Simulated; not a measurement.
# Relaxation around Ti on the Sr site in SrO

Ti on the Sr site in SrO, a crystal with space group Fm3̄m: neutral, in a supercell of 54 atoms whose total spin moment was set to 2 μB. The atoms were relaxed with r²SCAN.

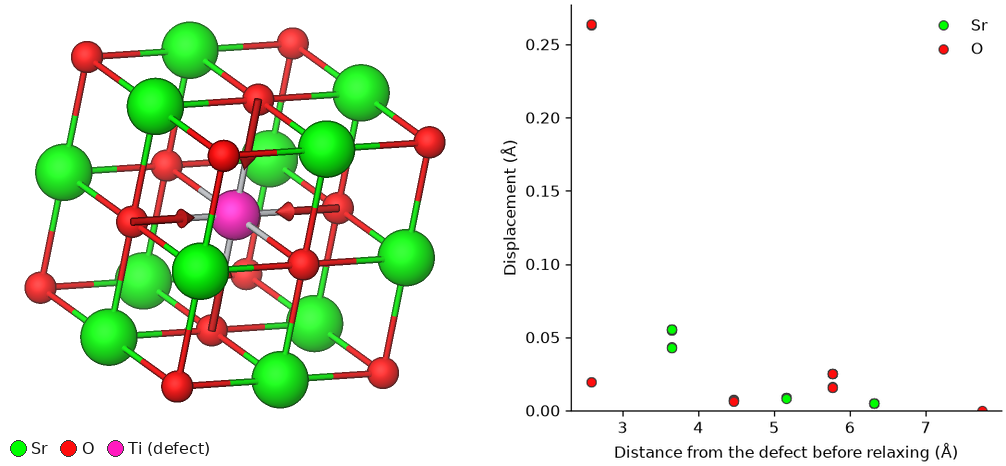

Left: the surroundings of the defect before relaxing, with arrows 6 times as long as the displacements. Right: how far each other atom moves.

The nearest neighbours of the Ti atom are six O. Their distance from it shrinks from 2.58 to 2.40 Å on average. They don't all do so alike: afterwards they lie between 2.32 and 2.56 Å away. The largest displacement of another atom is 0.26 Å; beyond 5.5 Å, half the shortest distance between a defect and its periodic image, no atom moves by more than 0.03 Å.

Run time: 5.1 min on 4 threads of Intel Xeon Platinum 8223CL at 3.00GHz (Skylake/Cascade Lake), shared host (relaxation of atoms, r2SCAN, spin-polarised, Sr26TiO27, 54 atoms, k-mesh 1×1×1, cutoff 500 eV).
